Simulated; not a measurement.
# Sensitivity of the G0W0 gap of Bi2Te2Se (R-3m)

Aim: change settings of a G0W0 run on Bi2Te2Se (R-3m) and see what moves.

Method: G0W0 on r2SCAN, plane waves, PAW.

**1. The starting structure**

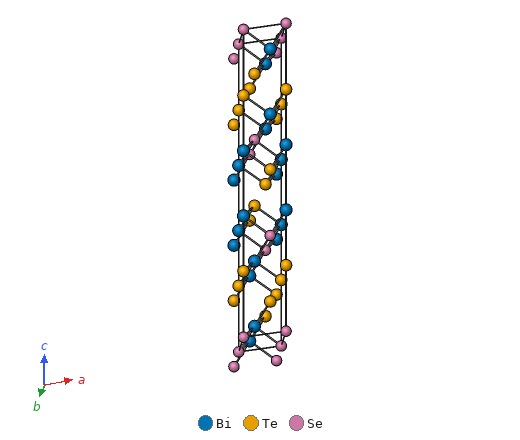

Start, viewed from a free direction; bismuth blue, tellurium orange, selenium pink. 1×2×1 cells are drawn. This picture shows the conventional cell, with its axes. Bonds to atoms that aren't drawn are left out. Some periodic images of atoms are drawn too.

Structure file:

```cif
data_structure
_symmetry_space_group_name_H-M 'R-3m:H'
_symmetry_Int_Tables_number 166
_cell_length_a 4.3067
_cell_length_b 4.3067
_cell_length_c 29.9954
_cell_angle_alpha 90.000
_cell_angle_beta 90.000
_cell_angle_gamma 120.000
_cell_volume 481.81
loop_
_atom_site_label
_atom_site_type_symbol
_atom_site_symmetry_multiplicity
_atom_site_Wyckoff_symbol
_atom_site_fract_x
_atom_site_fract_y
_atom_site_fract_z
_atom_site_occupancy
Bi1 Bi 6 c 0.33333 0.66667 0.27250 1
Te1 Te 6 c 0.00000 0.00000 0.21441 1
Se1 Se 3 a 0.00000 0.00000 0.00000 1
```

Geometry: measured lattice cell, ions relaxed with r2SCAN; the structure entry is the Materials Project's. The runs that relaxed it are not among those shown. Spin-orbit coupling is left out unless a step names it. The default PAW set here is soft_2. Its files were made with PBE.

**2. The base run: 4×4×4 mesh, 156 empty bands, screening to 57 eV**

G0W0 replaces the xc potential by the self-energy, built once from these orbitals. Only a window of levels is corrected, while the sums run over the empty bands that the input names.

input.yaml reads:

```yaml
crystal:
  lattice:
    - [2.15335, 1.243237, 9.998467]
    - [-2.15335, 1.243237, 9.998467]
    - [0.0, -2.486474, 9.998467]
  atoms:
    - { symbol: Bi, position: [0.6058320132, 0.6058320132, 0.6058320132] }
    - { symbol: Bi, position: [0.3941679868, 0.3941679868, 0.3941679868] }
    - { symbol: Te, position: [0.2144078156, 0.2144078156, 0.2144078156] }
    - { symbol: Te, position: [0.7855921844, 0.7855921844, 0.7855921844] }
    - { symbol: Se, position: [0.0, 0.0, 0.0] }
kpoints:
  mp_grid: { grid: [4, 4, 4] }
hamiltonian:
  xc: r2scan
scf:
  occupations: { method: fixed }
gw:
  n_empty_bands: 156
  ecut_chi: 57
  qp_bands: [v2, c2]
  qp_kpoints: band_edges
  screening: { model: contour_deformation }
```

Started as:

```
dft run input.yaml --threads 3 --pin off --max-ram 92160MiB --backend cuda --events-out ev --progress --plain --runs-dir out --devices 1 --max-vram 13GiB  # rebuilt from the run's record
```

Numbers of over 12 decimals in the logs are rounded to 6 here.

Output:

```text
GPUs: using 1 of 1 available (devices: 1).
Engine: dft, x86_64-unknown-linux-gnu
Pseudopotentials: kind: paw
Pseudopotential: Bi, paw, valence charge 15, recommended cutoff 500 eV (meta_gga), Bi.paw
Pseudopotential: Te, paw, valence charge 16, recommended cutoff 500 eV (meta_gga), Te.paw
Pseudopotential: Se, paw, valence charge 16, recommended cutoff 500 eV (meta_gga), Se.paw
Functional definition: r2SCAN
  parameter k0 = 0.174
  parameter k1 = 0.065
  parameter a1 = 4.9479
  exchange = r2scan_x(k0 = k0, k1 = k1, a1 = a1)
  correlation = r2scan_c
device memory: the entry about to start is reckoned to put 4.5 GiB on a device that reports 40.8 GiB free (of which the cap on the GPU budget leaves the run 13.0 GiB)
GPU FFT provider: cuFFT
GPU libraries: cuBLAS 13.8.2, cuFFT 12.4.0, cuSOLVER 12.3.4
Crystal: 5 atoms, lattice volume = 160.603 Å³
Basis set: ecut = 500 eV, 4087 PW (Γ), exchange–correlation on 320×320×320 points (64 copies of the dense FFT grid, shifted against one another)
Bands: 47, of which v1, the nominal top of the filled ones, is band 39 counted from 1 (38 counted from 0)
Symmetry: 12 space group operations
Space group: R-3m (ITA 166), of the structure as read, at distance tolerance 5.4e-5 Å
k-points: 13 of 64
Non-local potential: Bi, projectors of the file, l = 0: 2, l = 1: 2, l = 2: 2, l = 3: 2
Non-local potential: Te, projectors of the file, l = 0: 2, l = 1: 2, l = 2: 2, l = 3: 2
Non-local potential: Se, projectors of the file, l = 0: 2, l = 1: 2, l = 2: 3, l = 3: 1
PAW form: soft (Blöchl's): semilocal exchange-correlation on the pseudo side does not see the compensation charge
PAW frozen core: Bi, regenerated for the run's functional (the file was generated under x = pbe(κ = 0.804, μ = 0.219515), c = pbe(β = 0.066725))
PAW frozen core: Te, regenerated for the run's functional (the file was generated under x = pbe(κ = 0.804, μ = 0.219515), c = pbe(β = 0.066725))
PAW frozen core: Se, regenerated for the run's functional (the file was generated under x = pbe(κ = 0.804, μ = 0.219515), c = pbe(β = 0.066725))
PAW one-centre angular grid: Bi, 590 points (default); XC on 160 Gauss nodes
PAW one-centre angular grid: Te, 590 points (default); XC on 160 Gauss nodes
PAW one-centre angular grid: Se, 590 points (default); XC on 160 Gauss nodes
Initial density: superposition of atomic densities (neutral atoms: chi_scale 0, normalization atom), corrected by the library's trained network
Initial wavefunctions: pseudopotential atomic-orbital guess
GPU buffer pool allocated for 512000 grid points (all kernels)
GPU transforms: local potential: pruned to the plane-wave sphere, on 75×75×75; band sums: pruned to the plane-wave sphere, on 80×80×80
Functional: x = r2scan, c = r2scan; τ floored in thin density (d = 2e-4 eV/Å³)
[...]
--- Band table (eV; the first three rows and the last of 13) ---
  k-point 0: bands = [... 35 lower, 7.4552, 7.9951, 7.9951, 9.0562, 9.4080, 10.0919, 10.0919, 11.2292, ... 4 higher]
  k-point 1: bands = [... 35 lower, 7.0907, 7.8216, 7.9565, 8.4017, 10.2213, 10.9849, 11.1756, 11.7870, ... 4 higher]
  k-point 2: bands = [... 35 lower, 6.2115, 6.7667, 7.8397, 8.4107, 10.0003, 10.6982, 12.1469, 12.2841, ... 4 higher]
  k-point 12: bands = [... 35 lower, 7.6566, 7.7320, 7.7320, 8.4636, 9.9502, 10.4382, 10.4382, 11.0935, ... 4 higher]
--- G₀W₀: contour deformation, 8 samples at zero and on the imaginary axis and 1 off it, 64 q-points, 156 empty bands' worth ---
  eigenvalues of the whole cell's RPA ε∞ on this k-mesh (on a slab, of 1 + 4πα/V) = 24.4811, 24.4811, 32.2600; static W/v taken at q = 0 is 0.044739
  bands read: the sum over 195 bands ends inside a degenerate multiplet in 2 slots, whose members it reads at an even weight; the widest, k=0: bands 195 to 196 (counted from 1) at 1/2 each
  gw.qp_kpoints: band_edges: 6 of 13 stored k-points solved, in 1 pass; an edge of the gap read off the rows below is read off those points alone
    valence top: of the k-points left out ik 12 came nearest to being solved in a further pass, in band 39 (counted from 1, as in the quasiparticle table): it holds the edge there only if its correction is more favourable than any solved in that band by at least 0.582 eV; those differ by 0.057 eV
    conduction bottom: of the k-points left out ik 12 came nearest to being solved in a further pass, in band 40 (counted from 1, as in the quasiparticle table): it holds the edge there only if its correction is more favourable than any solved in that band by at least 0.542 eV; those differ by 0.101 eV
  `?` marks the rows in doubt; gw_qp.tsv's column doubts and the gw_qp event give each row's grounds
    ik  band        ε_KS         Σx   Σc(E_QP)       V_xc       Z   E_QP_lin       E_QP  E_QP is
     0    38      7.9951   -15.8505     1.5760   -14.4162  0.7556     8.1365     8.1369  root
     0    39      9.0562   -15.0736     0.5454   -14.7309  0.7726     9.2589     9.2590  root
     0    40      9.4080    -9.8323    -2.5886   -12.6326  0.7890     9.6198     9.6198  root
     0    41     10.0919    -9.9265    -2.7261   -13.0424  0.7770    10.4366    10.4817  root ?
     2    38      7.8397   -16.1005     1.7196   -14.5422  0.7526     8.0005     8.0009  root
     2    39      8.4107   -15.4337     1.0665   -14.5394  0.7668     8.5828     8.5829  root
     2    40     10.0003    -9.5354    -2.8186   -12.6007  0.7869    10.2475    10.2469  root
     2    41     10.6982    -9.8222    -2.8565   -13.0706  0.7753    11.0456    11.0901  root
     4    38      7.9367   -15.4779     1.3180   -14.3209  0.7553     8.0972     8.0977  root
[...]
4    40     10.8304    -9.9207    -2.9491   -13.1829  0.7731    11.1499    11.1435  root ?
[...]
7    41     10.2425   -10.0110    -2.7835   -13.1878  0.7724    10.5948    10.6358  root ?
     8    38      7.9807   -16.0960     1.6579   -14.6114  0.7545     8.1535     8.1539  root
     8    39      8.7176   -15.6849     0.9949   -14.9031  0.7688     8.9304     8.9306  root
     8    40      9.9646    -9.8113    -2.8001   -12.8793  0.7850    10.2335    10.2325  root
     8    41     10.6731   -10.0594    -2.8845   -13.3516  0.7728    11.0460    11.0808  root
[key lines of the parts left out:]
SCF converged after 7 iterations
Free energy (F): -44291.542996 eV
Fermi energy:    9.056196 eV
```

It took 32 s on 1 × NVIDIA H100 80GB HBM3 (shared by 6 runs) with 3 threads of AMD EPYC 7R13 (Zen 3), shared host; peak memory 2.7 GiB; 59 s of CPU time.

Numbers from this step:

- bands summed: 195
- RPA ε∞ on this mesh (eigenvalues): 24.48, 24.48, 32.26
- plane waves in the screening matrix: 169
- q-points in the mesh: 64
- G0W0 gap on the mesh: 0.3608 eV
- k of the valence top: 0, 0, 0
- k of the conduction bottom: 0, 0, 0
- starting gap on the mesh: 0.3518 eV
- Z at the valence top: 0.7726
- Z at the conduction bottom: 0.7890
- least direct G0W0 gap on the computed points: 0.3608 eV

The gap on the mesh goes from 0.35 eV to 0.36 eV, a correction of +0.01 eV. Between the two edge states, bare exchange in place of the xc potential would open the gap by 3.14 eV, and correlation takes back 3.13 eV.

**3. Variant: fewer bands**

Changes to input.yaml since step 2:

```diff
@@ -18,4 +18,4 @@
 gw:
-  n_empty_bands: 156
-  ecut_chi: 57
+  n_empty_bands: 72
+  ecut_chi: 100
   qp_bands: [v2, c2]
```

Output:

```text
GPUs: using 1 of 1 available (devices: 1).
[...]
GPU FFT provider: cuFFT
GPU libraries: cuBLAS 13.8.2, cuFFT 12.4.0, cuSOLVER 12.3.4
Crystal: 5 atoms, lattice volume = 160.603 Å³
Basis set: ecut = 500 eV, 4087 PW (Γ), exchange–correlation on 320×320×320 points (64 copies of the dense FFT grid, shifted against one another)
Bands: 47, of which v1, the nominal top of the filled ones, is band 39 counted from 1 (38 counted from 0)
[... 1 set-up line as in the run before ...]
[...]
k-points: 13 of 64
[...]
GPU buffer pool allocated for 512000 grid points (all kernels)
[...]
SCF iter   1: F=—  HF=-44291.528452 eV  |F-HF|=—  |Δ(HF+E_count)|=         —  Δρ=3.79e-3  dr2=3.50e-2  dr2_τ=8.09e-3  ethr=1.77e-3  ⟨swp⟩=4.9  Hψ=2123  notcnv=0  defer=68
[...]
SCF iter   7: F=-44291.542996 eV  HF=-44291.542996 eV  |F-HF|=4.76e-8  |Δ(HF+E_count)|=   5.60e-7  Δρ=6.32e-6  dr2=9.20e-8  dr2_τ=4.22e-9  ethr=1.28e-10  ⟨swp⟩=10.4  Hψ=3267  notcnv=0
SCF 1 converged in 7 iterations: F = -44291.542996 eV  dr2 = 9.20e-8
[...]
NSCF: frozen V_eff on 13 k-points
[...]
G₀W₀ screening: q 1/13
[... further progress lines ...]
[...]
SCF converged after 7 iterations
Free energy (F): -44291.542996 eV
[...]
Internal energy: -44291.542996 eV  (E = F + TS)
E sigma→0 (E₀):  -44291.542996 eV
Fermi energy:    9.056196 eV
[...]
--- Band table (eV; the first three rows and the last of 13) ---
  k-point 0: bands = [... 35 lower, 7.4552, 7.9951, 7.9951, 9.0562, 9.4080, 10.0919, 10.0919, 11.2292, ... 4 higher]
  k-point 1: bands = [... 35 lower, 7.0907, 7.8216, 7.9565, 8.4017, 10.2213, 10.9849, 11.1756, 11.7870, ... 4 higher]
  k-point 2: bands = [... 35 lower, 6.2115, 6.7667, 7.8397, 8.4107, 10.0003, 10.6982, 12.1469, 12.2841, ... 4 higher]
  k-point 12: bands = [... 35 lower, 7.6566, 7.7320, 7.7320, 8.4636, 9.9502, 10.4382, 10.4382, 11.0935, ... 4 higher]
[...]
0    38      7.9951   -15.8505     1.8144   -14.4162  0.7544     8.3733     8.3753  root
     0    39      9.0562   -15.0736     0.8034   -14.7309  0.7716     9.5165     9.5170  root
     0    40      9.4080    -9.8323    -2.3251   -12.6326  0.7892     9.8817     9.8832  root
     0    41     10.0919    -9.9265    -2.5180   -13.0424  0.7773    10.7104    10.6898  root
     2    38      7.8397   -16.1005     1.9633   -14.5422  0.7514     8.2424     8.2446  root
     2    39      8.4107   -15.4337     1.3212   -14.5394  0.7653     8.8360     8.8375  root
     2    40     10.0003    -9.5354    -2.5583   -12.6007  0.7870    10.5126    10.5073  root
     2    41     10.6982    -9.8222    -2.6470   -13.0706  0.7757    11.3194    11.2996  root
[...]
8    38      7.9807   -16.0960     1.9031   -14.6114  0.7530     8.3969     8.3992  root
     8    39      8.7176   -15.6849     1.2552   -14.9031  0.7675     9.1895     9.1910  root
     8    40      9.9646    -9.8113    -2.5428   -12.8793  0.7853    10.4984    10.4899  root
     8    41     10.6731   -10.0594    -2.6663   -13.3516  0.7731    11.3229    11.2990  root
```

The job ended after 26 s (1 × NVIDIA H100 80GB HBM3 (shared by 6 runs) with 3 threads; peak memory 2.8 GiB).

Against the base:

```csv
setting,base,variant
empty bands,156,72
screening cutoff (eV),57,100
```

```csv
quantity,variant,base
starting gap on the mesh,0.352,0.352
G0W0 gap on the mesh,0.366,0.361
least direct G0W0 gap on the computed points,0.366,0.361
Z at the valence top,0.772,0.773
Z at the conduction bottom,0.789,0.789
```

**4. Summary of results**

```
base        : 0.36 eV, 32 s
fewer bands : 0.37 eV, 26 s
```

What this shows: Fewer bands: the gap moves by +0.01 eV; such settings are too crude to quote. The variant differs from the base in empty bands and screening cutoff together, so the change can't be laid to one of them. All runs here use a coarse mesh and modest cutoffs; they test settings and are not final values. The RPA ε∞ on this mesh reaches over 25; with a narrow direct gap a coarse mesh can overstate it, and the correction is then too small. The many-body steps are scalar-relativistic: spin-orbit coupling is not in them.

[Paths, hosts, dates, memory and timing lines, banners, echoed tables and standing remarks are left out of the program output.]

[Logs are printed without paths, hosts, clocks, repeated set-up lines and the standing remarks that a program may print on its own settings, such as how far it seeks lower states.]

[Runs of the session that timed out or met a known fault of the program may be left out.]

[Cells called generated may have been cut or substituted from an entry of the Crystallography Open Database or the Materials Project.]

[Hosts, paths, dates, database ids (printed as entryN), source tags and the programs' standing remarks are cut or masked in the printed files.]
